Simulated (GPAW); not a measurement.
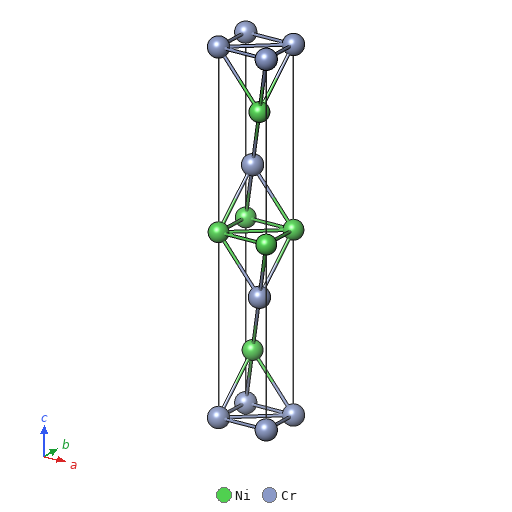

System: CrNi, space group R-3m (No. 166). The picture shows the conventional cell.

Structure:
```cif
data_structure
_symmetry_space_group_name_H-M 'P 1'
_symmetry_Int_Tables_number 1
_cell_length_a 4.3897
_cell_length_b 4.3897
_cell_length_c 4.3897
_cell_angle_alpha 32.939
_cell_angle_beta 32.939
_cell_angle_gamma 32.939
_cell_volume 22.25
loop_
_atom_site_label
_atom_site_type_symbol
_atom_site_fract_x
_atom_site_fract_y
_atom_site_fract_z
_atom_site_occupancy
Ni1 Ni 0.50000 0.50000 0.50000 1
Cr1 Cr 0.00000 0.00000 0.00000 1
```

Method: PAW DFT in plane waves, on a grid or in atomic orbitals, collinear spins; energies at scaled volumes of the given cell, shape and fractions fixed, counted from the fit's minimum, third-order Birch-Murnaghan fit (GPAW 26.7.0). Level: PBE, collinear spin.

k mesh 12×12×12; occupations Fermi–Dirac; smearing width 0.05 eV; potentials GPAW PAW data sets (gpaw data 1.2.1); wave cutoff 600 eV; program settings basis pw.

What does the calculation give for the energy and pressure against volume? The volume takes the values 10.46, 10.68, 10.90, 11.13, 11.35, 11.57, 11.79 Å³/atom.

A third-order Birch–Murnaghan fit gives V0 = 11.25 Å³/atom, B0 = 230 GPa and B′ = 4.6. The energy is 45.64 meV/atom at volume 10.46 Å³/atom and 17.35 meV/atom at 11.79 Å³/atom; the lowest computed point is at volume 11.35 Å³/atom (0.64 meV/atom), in a single well. The pressure falls from 19.47 GPa at volume 10.46 Å³/atom to −10.10 GPa at 11.79 Å³/atom, and changes sign near 11.24 Å³/atom.

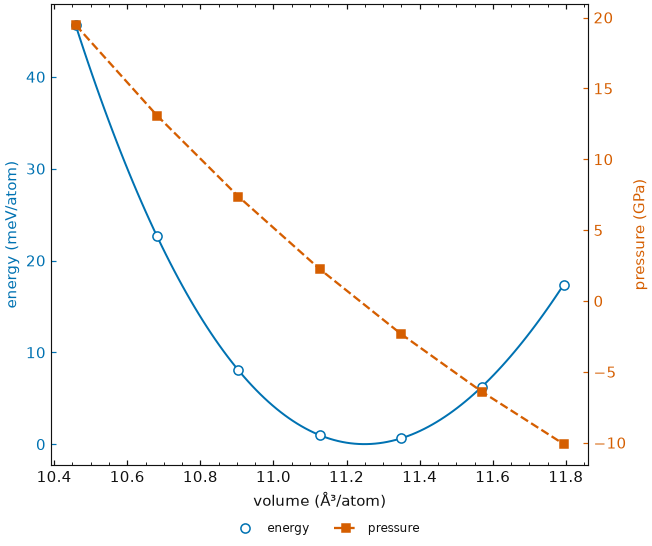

Keep in mind: shape and atomic fractions are frozen while scaling, which makes layered, chain and framework solids too stiff.

The PBE equation of state behind this (2 atoms in its input) took 38 min of wall time on one thread of AMD EPYC 7B13 (Zen 3). The host was shared, so the time is rough.
